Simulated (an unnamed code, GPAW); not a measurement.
# SrHg2N2 (model structure): what the settings do to the optical spectrum, part 2 of 2

Settings are changed, step by step, from a base run on SrHg2N2 (model structure). The cell was made here by substitution or stacking, whether or not such a phase is known. It was built so: All Cd replaced by Hg and P replaced by N in the P-3m1 structure of SrCd2P2. The cell is first relaxed with the unnamed code.

GPAW 26.7.0; DFT, RPBE, plane-wave PAW (GPAW data sets), scalar-relativistic, RPA, optical limit.

So far. Step 3 (Ground state): There are states at the Fermi level within the smearing, so the occupations stay smeared and the carriers get a Drude term.

## (8) Coarser mesh, 6×6×4

A change of the response mesh tests the sum over the zone.

This step: DFT, RPBE, plane-wave PAW (GPAW data sets), scalar-relativistic, bands at fixed density (GPAW 26.7.0).

nscf.py reads:

```python
from ase.dft.bandgap import bandgap
from gpaw import GPAW, FermiDirac

calc = GPAW('gs.gpw').fixed_density(kpts={'size': (6, 6, 4), 'gamma': True}, nbands=66, convergence={'bands': 60},
                                    occupations=FermiDirac(0.05), txt='nscf.txt')
print('gap (eV)', bandgap(calc, output=None)[0])
print('direct gap (eV)', bandgap(calc, direct=True, output=None)[0])
print('top band over the Fermi level (eV)', min(calc.get_eigenvalues(kpt=k)[59] for k in range(len(calc.get_ibz_k_points()))) - calc.get_fermi_level())
calc.write('full.gpw', mode='all')
```

Run with:

```console
> OMP_NUM_THREADS=1 python nscf.py
```

Numbers of over 12 decimals in the logs are rounded to 6 here.

Output:

```text
Diagonalizing LCAO Hamiltonian
Converting LCAO to pw mode
convergence criteria:
- Maximum integral of absolute [eigenst]ate change: 4e-08 eV^2 / valence electron
maximum number of iterations: 150

SCF iterations
|iter     |      energy | eigst |  dens |
|iter:   1||             | +3.00 |       |
|iter:   2||             | +1.73 |       |
|iter:   3||             | +0.54 |       |
[...]
|iter:  11||             | -6.30 |       |
|iter:  12||             | -6.92 |       |
|iter:  13||             | -7.44c|       |
SCF steps: 13
  __  _  _
 | _ |_)|_||  |
 |__||  | ||/\| - 26.7.0

Versions:
  Python: 3.12.14
  ASE:    3.29.0
  Numpy:  2.5.5
  Scipy:  1.18.1
  Libxc:  7.0.0

Input parameters:
  mode=PW(ecut=500.0),
  convergence={'bands': 60},
  gpts=array([21, 21, 40]),
  kpts=MonkhorstPack(size=(6, 6, 4), gamma=True),
  maxiter=150,
  nbands=66,
  occupations=Occupations(name='fermi-dirac', width=0.05, fixmagmom=False),
  parallel={},
  xc=XC(name='RPBE')

--- standard output ---
gap (eV) 0.0
direct gap (eV) 0.0
top band over the Fermi level (eV) 22.467191
```

## (9) Dielectric function on the coarser mesh, 6×6×4

The spectrum is a sum over the zone, so the mesh is the first thing to converge.

This step: DFT, RPBE, plane-wave PAW (GPAW data sets), scalar-relativistic, RPA, optical limit (GPAW 26.7.0).

df.py reads:

```python
from gpaw.response.df import DielectricFunction

df = DielectricFunction('full.gpw', frequencies={'type': 'nonlinear', 'domega0': 0.03, 'omega2': 8},
                        ecut=50,
                        eta=0.1,
                        nbands=60,
                        rate=0.1,
                        txt='df.txt')
for direction in ['x']:
    df.get_dielectric_function(xc='RPA', direction=direction, filename=f'df_{direction}.csv')
```

Run with:

```console
> OMP_NUM_THREADS=1 python df.py
```

Output:

```text
Using integrator: PointIntegrator
NonLinearFrequencyDescriptor(from 0.000 to 88.070 eV, 529 points)
Nonperiodic BCs:  [False False False]
Using integrator: PointIntegrator
NonLinearFrequencyDescriptor(from 0.000 to 88.070 eV, 529 points)
Nonperiodic BCs:  [False False False]
Using integrator: PointIntegrator

Calculating chi0 body with:
    Ground state adapter containing:
    Number of spins: 1
    Number of kpoints: 144
    Number of irreducible kpoints: 24
    Number of completely occupied states: 24
    Number of partially occupied states: 29

[...]
Integral kind: spectral function wings

Calculating drude chi0 with:
    Number of frequency points:529
    Plasma frequency decay rate: 0.1 eV

    Ground state adapter containing:
    Number of spins: 1
    Number of kpoints: 144
    Number of irreducible kpoints: 24
    Number of completely occupied states: 24
    Number of partially occupied states: 29

Symmetries of q_c:
    Direct symmetries (Uq -> q): 12
    Indirect symmetries (TUq -> q): 0
In total 12 allowed symmetries.

24 groups of equivalent kpoints. 83.333333% reduction.

Integral kind: intraband
Plasma frequency:
[[0.29-0.j 0.  -0.j 0.  +0.j]
 [0.  -0.j 0.29-0.j 0.  +0.j]
 [0.  +0.j 0.  +0.j 0.28+0.j]]
```

Read-outs, printed or worked out from the files:

| Item | Value |
| --- | --- |
| centre of weight of the strongest loss peak in the window | 14.50 eV |

The sum runs over mesh points 0.31 Å⁻¹ apart with no interpolation, so peaks are partly noise of the mesh, and the Drude plasma energy, a sum over the Fermi surface, isn't converged.

The Im ε has structure finer than the step of the table below, so its rows give means over 1 eV, whole bins alone (the curve runs from 0.305 to 19.9 eV). Peaks (eV: height): base run 0.7: 13.7, 1.1: 10.9, 2.2: 9.86, 4.4: 10.6; dielectric function on the coarser mesh, 6×6×4 0.4: 30.5, 1.9: 16.2, 4.8: 10.1.

The runs together. The Im ε by photon energy; means over each step:

```
photon energy (eV)  base run  dielectric function on the coarser mesh, 6×6×4
                 1      10.7                                            12.3
                 2      8.51                                            10.1
                 3      5.22                                            4.47
                 4      7.95                                            8.31
                 5      7.44                                            7.53
                 6      4.17                                            4.29
                 7      3.88                                            3.89
                 8      3.34                                            3.28
                 9      2.59                                            2.69
                10      1.86                                            1.76
                11      1.90                                            1.95
                12      1.31                                            1.36
                13     0.941                                           0.918
                14     0.749                                           0.736
                15     0.602                                           0.622
                16     0.538                                           0.527
                17     0.600                                           0.596
                18     0.567                                           0.574
                19     0.671                                           0.647
```

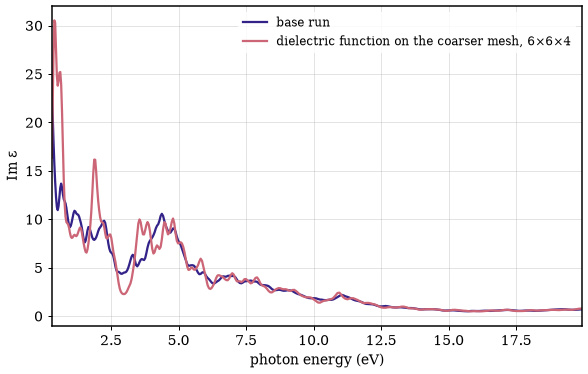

Im ε against photon energy.

The centre of weight of the strongest loss peak stays at 14.5 eV.

## (10) What came out

```
centre of weight of the strongest loss peak in the window, first axis : 14.5 eV
```

**Reading.** The centre of weight of the loss peak changes by under 1 % in “dielectric function on the coarser mesh, 6×6×4”. The carriers' damping of 0.1 eV is typed, not computed; it shapes the response at the lowest energies. Spin-orbit coupling is left out although heavy atoms are present. The cell grew by 15 % in the relaxation, which can come from the guessed start or, where layers or molecules are weakly bound, from the missing dispersion term; a larger cell lowers ε. In this version of GPAW the matrix elements of the optical limit are incomplete, which can lower ε − 1 by up to a tenth where first-row anions or d states rule, and shift it by more in d metals. GPAW's carrier term has the form −ωp²/(ω + i·rate)², which damps like twice the rate and fails at low energy, so the curves leave the lowest energies out. In the base run the sum runs over mesh points 0.19 Å⁻¹ apart with no interpolation, so peaks are partly noise of the mesh, and the Drude plasma energy, a sum over the Fermi surface, isn't converged.

[Machine, clock and banner lines and Python warnings are left out of the logs.]

[Logs are printed without paths, hosts, clocks, repeated set-up lines and the standing remarks that a program may print on its own settings, such as how far it seeks lower states.]

[Hosts, paths, dates, database ids (printed as entryN), source tags and the programs' standing remarks are cut or masked in the printed files.]
